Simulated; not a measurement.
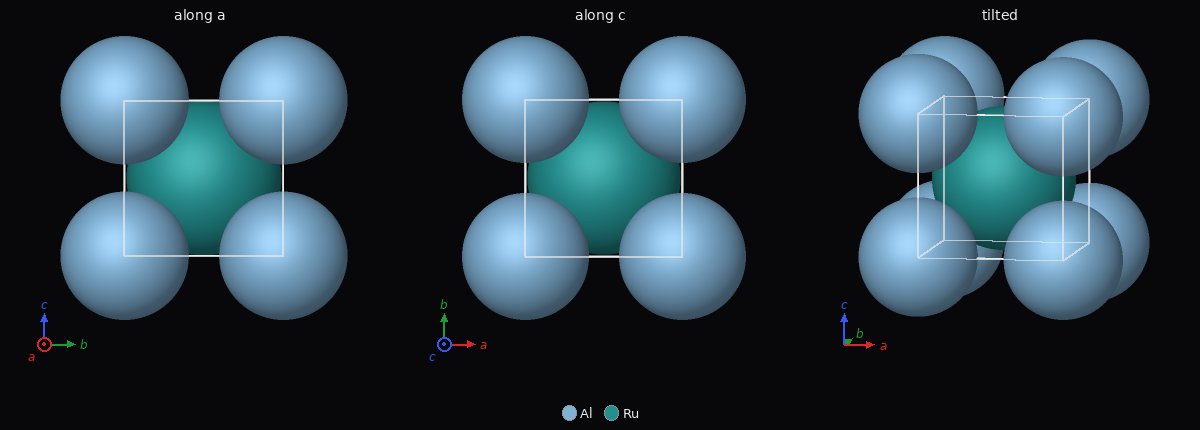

Structure drawing (space-filling), viewed along the a axis, along the c axis and slightly off an axis. Thin lines show the unit cell, with boundary atoms drawn in all their periodic places.

What structure is drawn here?

Chemical formula AlRu. Strictly the space group is P4/mmm (No. 123, within 0.01 Å). It is a distorted form of a primitive cubic structure, space group Pm-3m (No. 221) within 0.25 Å: caesium chloride (CsCl, B2) type. The cell has 2 atoms, namely 1 Al, 1 Ru.

Source of the structure: a structure as deposited in the Crystallography Open Database. The cell was then strained or its atoms displaced on purpose. It was run through an electronic-structure code as a DFT input.

Cost: a run of the calculation behind this (2 atoms in its input) needed 13 s (wall time) on one thread of Arm Neoverse V2, with a peak memory of 0.5 GiB. The host was shared, so the time is rough. The program was a development build.
